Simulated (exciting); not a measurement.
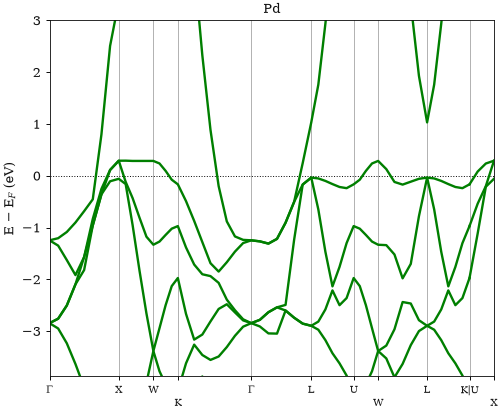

Describe the figure.

Band structure of fcc Pd, space group Fm-3m, 1 atom in the primitive cell. Level of theory: RPBE with TS dispersion, all-electron LAPW+lo, shipped species files, valence relativity iora*, collinear spin, ferromagnetic start whose moments vanish, no spin-orbit coupling, 12×12×12 k mesh; code exciting. Energies are counted from the Fermi level. The path has few k points, so lines between them are rough.

A metal: bands cross the Fermi level along this path. At W the nearest levels lie 1.33 eV below and 0.29 eV above the Fermi level.

The exciting run behind this took 1.8 min (wall time) on one thread of Intel Xeon Platinum 8488C (Sapphire Rapids). The command was `OMP_NUM_THREADS=1 exciting_smp`. The host was shared with other jobs.
